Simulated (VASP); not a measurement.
# MnF₂: density of states

MnF₂ (space group P4₂/mnm, No. 136); a = 4.967 Å and c = 3.353 Å. A PBE+U calculation with U = 5 eV on Mn d in VASP (7 × 7 × 10 k-points). The cell was relaxed with PBE+U. Zero is the top of the valence band.

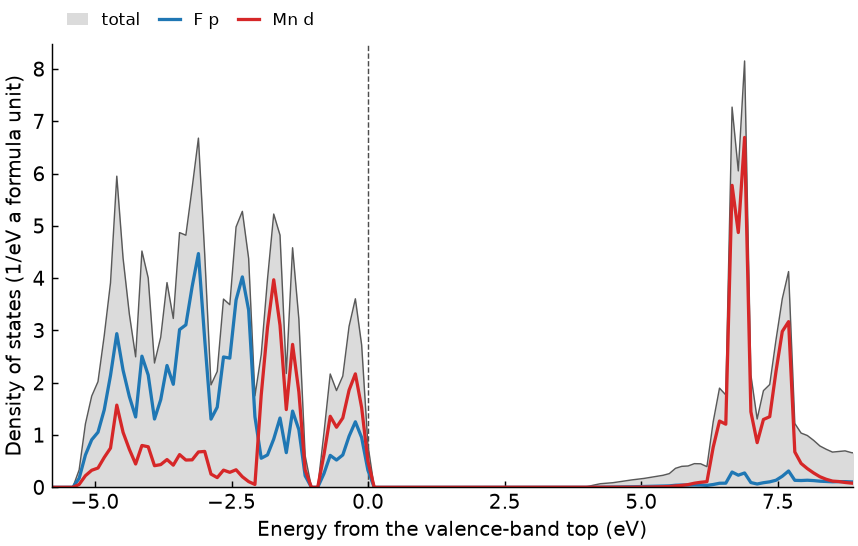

A gap of 3.87 eV parts the filled from the empty states on this mesh. The filled states reach without a break from zero down to about −0.8 eV and hold 2 electrons a formula unit; taken together they are mostly Mn d (about 60 %), then F p (30 %). Below them, between −5.3 and −1.2 eV, lie states for 15 electrons: mostly F p (about 55 %), then Mn d (25 %). The run's other 10 electrons a formula unit lie deeper. How well PBE+U does for the gap depends on U; it often stays below the measured one. The moments, up to 4.7 μB an atom, cancel, and both spins have the same total. The cell that ran holds 6 atoms. Just above the gap the states are so sparse that the curve seems empty up to about 4.2 eV. The curves by orbital and the shares of the total count only what lies inside spheres round the atoms; the rest lies between them.

The run (VASP, SCF and DOS, PBE+U, spin-polarised, MnF2, 6 atoms, k-mesh 7×7×10, cutoff 520 eV) took 31 s on 8 MPI ranks of AMD EPYC 9R45 (Zen 5), shared host.
